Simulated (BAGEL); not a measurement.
# S2O (Disulfur monoxide) at HF/def2-TZVP (density fitting with cc-pvqz-jkfit)

Aim: the energy change on altering one bond length of S2O (Disulfur monoxide) at HF/def2-TZVP (density fitting with cc-pvqz-jkfit), from 2 runs. 

Program for the calculation: BAGEL 1.2.2.

2 further runs of the same task are left out: 2 that didn't finish. Runs told in other sessions of the task aren't counted.

**The experiment to reproduce.**

NIST CCCBDB quotes, for the gas: dipole moment 1.47 D.

The runs below are set against these values where they give the same quantity.

## (1) Starting point

The species is S2O (3 atoms), meant as a singlet with charge 0. As SMILES, `O=S=S`. Geometry: relaxed at PBE0-D4/def2-TZVP.

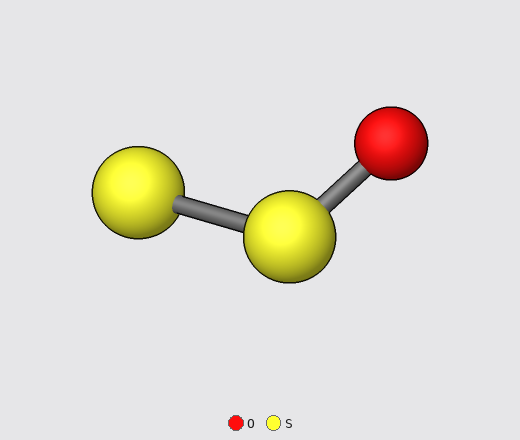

The structure, seen from a chosen angle (oxygen red, sulfur yellow).

## (2) A single-point energy at HF/def2-TZVP (density fitting with cc-pvqz-jkfit)

input.json reads:

```json
{ "bagel" : [

{
  "title" : "molecule",
  "basis" : "def2-tzvp.json",
  "df_basis" : "cc-pvqz-jkfit",
  "angstrom" : true,
  "geometry" : [
    { "atom" : "O", "xyz" : [    0.451630,    1.204020,    0.493170 ] },
    { "atom" : "S", "xyz" : [    0.529120,   -0.205510,    0.148940 ] },
    { "atom" : "S", "xyz" : [   -0.980740,   -0.998510,   -0.642110 ] }
  ]
},
{ "title" : "hf" },
{ "title" : "print", "file" : "orbitals.molden", "orbitals" : true }

]}
```

The basis set def2-TZVP is read from a file made from the Basis Set Exchange's data (not shown).

Command:

```console
$ BAGEL_NUM_THREADS=1 BAGEL input.json > input.out
```

The program printed:

```text
* using 1 threads per process

  ===============================================================
  ===============================================================

  *** Geometry ***

  { "atom" : "O", "xyz" : [      0.853457,      2.275268,      0.931956 ] },
  { "atom" : "S", "xyz" : [      0.999892,     -0.388358,      0.281456 ] },
  { "atom" : "S", "xyz" : [     -1.853330,     -1.886910,     -1.213412 ] },

  Number of auxiliary basis functions:      402

  Since a DF basis is specified, we compute 2- and 3-index integrals:
    o Being stored without compression. Storage requirement is 0.035 GB

  Number of basis functions:      105
  Number of electrons      :       40

    * METHOD: MOLECULE                             0.18

  *** RHF ***

  === Nuclear Repulsion ===
   142.3417242412

      * DIIS with orbital gradients will be used.

  === RHF iteration (def2-tzvp.json) ===
      0       -869.68583372          0.02343707           0.06
      1       -869.62900717          0.02772730           0.05
      2       -869.92817396          0.00189846           0.06
      3       -869.93092410          0.00114697           0.06
      4       -869.93177837          0.00029004           0.06
      5       -869.93188840          0.00011432           0.06
      6       -869.93191010          0.00005141           0.06
      7       -869.93191606          0.00001792           0.06
      8       -869.93191684          0.00000984           0.06
      9       -869.93191712          0.00000404           0.06
     10       -869.93191716          0.00000234           0.06
     11       -869.93191717          0.00000080           0.06
     12       -869.93191717          0.00000033           0.05
     13       -869.93191717          0.00000016           0.06
     14       -869.93191717          0.00000007           0.06
     15       -869.93191717          0.00000003           0.06
     16       -869.93191717          0.00000001           0.06
     17       -869.93191717          0.00000001           0.06
    * SCF iteration converged.

    * Permanent dipole moment:
           (   -0.219024,     0.697641,     0.100898) a.u.

    * METHOD: HF                                   1.15

    * METHOD: PRINT                                0.03

  ===============================================================
```

Wall time 1.5 s (1 thread of Arm Neoverse V1, shared host).

## (3) The distorted shape, same level

hf.json reads:

```json
{ "bagel" : [

{
  "title" : "molecule",
  "basis" : "def2-tzvp.json",
  "df_basis" : "cc-pvqz-jkfit",
  "angstrom" : "true",
  "geometry" : [
    { "atom" : "O", "xyz" : [    0.412887,    1.908753,    0.665277 ] },
    { "atom" : "S", "xyz" : [    0.529120,   -0.205510,    0.148940 ] },
    { "atom" : "S", "xyz" : [   -0.980740,   -0.998510,   -0.642110 ] }
  ]
},
{ "title" : "hf" },
{ "title" : "print", "file" : "orbitals.molden", "orbitals" : "true" }

]}
```

The basis set def2-TZVP is read from a file made from the Basis Set Exchange's data (not shown).

Command:

```console
$ BAGEL_NUM_THREADS=1 BAGEL hf.json > hf.out
```

The program printed:

```text
* using 1 threads per process

  ===============================================================
  ===============================================================

  *** Geometry ***

  { "atom" : "O", "xyz" : [      0.780243,      3.607020,      1.257191 ] },
  { "atom" : "S", "xyz" : [      0.999892,     -0.388358,      0.281456 ] },
  { "atom" : "S", "xyz" : [     -1.853330,     -1.886910,     -1.213412 ] },

  Number of auxiliary basis functions:      402

  Since a DF basis is specified, we compute 2- and 3-index integrals:
    o Being stored without compression. Storage requirement is 0.035 GB

  Number of basis functions:      105
  Number of electrons      :       40

    * METHOD: MOLECULE                             0.18

  *** RHF ***

  === Nuclear Repulsion ===
   122.6068377662

      * DIIS with orbital gradients will be used.

  === RHF iteration (def2-tzvp.json) ===
      0       -868.92004415          0.03134271           0.06
      1       -862.79726890          0.06836819           0.06
      2       -869.39625999          0.01912838           0.06
      3       -869.58039238          0.01477735           0.06
      4       -869.65371848          0.01078492           0.06
      5       -869.71758030          0.00693938           0.06
      6       -869.74839053          0.00408846           0.06
      7       -869.76121772          0.00097300           0.06
      8       -869.76252060          0.00031714           0.06
      9       -869.76263148          0.00010594           0.06
     10       -869.76264819          0.00006946           0.06
     11       -869.76265605          0.00002701           0.06
     12       -869.76265764          0.00001333           0.06
     13       -869.76265797          0.00000639           0.06
     14       -869.76265807          0.00000391           0.06
     15       -869.76265812          0.00000297           0.06
     16       -869.76265814          0.00000255           0.06
     17       -869.76265819          0.00000174           0.06
     18       -869.76265821          0.00000099           0.06
     19       -869.76265822          0.00000049           0.06
     20       -869.76265822          0.00000028           0.06
     21       -869.76265822          0.00000014           0.06
     22       -869.76265822          0.00000007           0.06
     23       -869.76265822          0.00000003           0.06
     24       -869.76265822          0.00000002           0.06
     25       -869.76265822          0.00000002           0.06
     26       -869.76265822          0.00000001           0.06
     27       -869.76265822          0.00000001           0.06
     28       -869.76265822          0.00000001           0.07
    * SCF iteration converged.

    * Permanent dipole moment:
           (    0.218049,     1.272083,     0.421408) a.u.

    * METHOD: HF                                   1.84

    * METHOD: PRINT                                0.03

  ===============================================================
```

Wall time 2.2 s (1 thread of Arm Neoverse V1, shared host).

## (4) Results

Level: HF/def2-TZVP (density fitting with cc-pvqz-jkfit).

| quantity | value |
| --- | --- |
| first shape: total energy | -869.93192 Eh |
| first shape: dipole moment | 1.88 D |
| first shape: HOMO energy | -11.02 eV |
| first shape: LUMO energy | -0.61 eV |
| first shape: HOMO–LUMO gap | 10.42 eV |
| distorted shape: total energy | -869.76266 Eh |
| distorted shape: dipole moment | 3.45 D |
| distorted shape: HOMO energy | -10.11 eV |
| distorted shape: LUMO energy | -1.92 eV |
| distorted shape: HOMO–LUMO gap | 8.19 eV |
| energy change with the O1–S2 bond stretched from 1.453 to 2.180 Å | 4.606 eV |

With the O1–S2 bond stretched from 1.453 to 2.180 Å the energy rises by 4.61 eV (106 kcal/mol). The first shape isn't relaxed at this level, so the change isn't measured from a minimum. A restricted reference can't describe the breaking bond well at this length. The measured dipole moment is 1.47 D (NIST CCCBDB); the computed value is 0.41 D (28 %) too high.
